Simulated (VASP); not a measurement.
# Infrared spectrum of BPO₄ from first principles

BPO₄, tetragonal, space group I4̄ (No. 82); a = 4.440 Å and c = 6.710 Å. The modes were computed with PBE in VASP (8 × 8 × 8 k-points), at the computed lattice constants. Each line is drawn with a width of 6 cm⁻¹, chosen for the plot; the lines are those of transverse modes, and the longitudinal ones of polar modes lie higher.

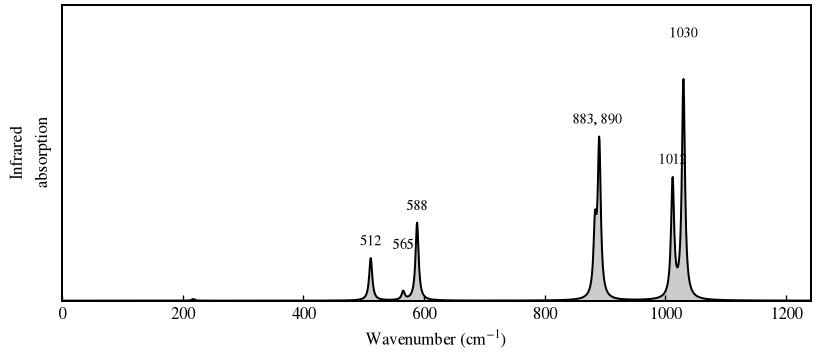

Of the 18 modes at the zone centre three are acoustic. The other 15 lie at 11 frequencies. The strongest infrared line is the one at 1029.8 cm⁻¹.

The run (VASP, DFPT phonons and dielectric response, PBE, BPO4, 6 atoms, k-mesh 8×8×8, cutoff 520 eV) took 14 min on 4 MPI ranks of Intel Xeon Platinum 8488C (Sapphire Rapids), shared host.
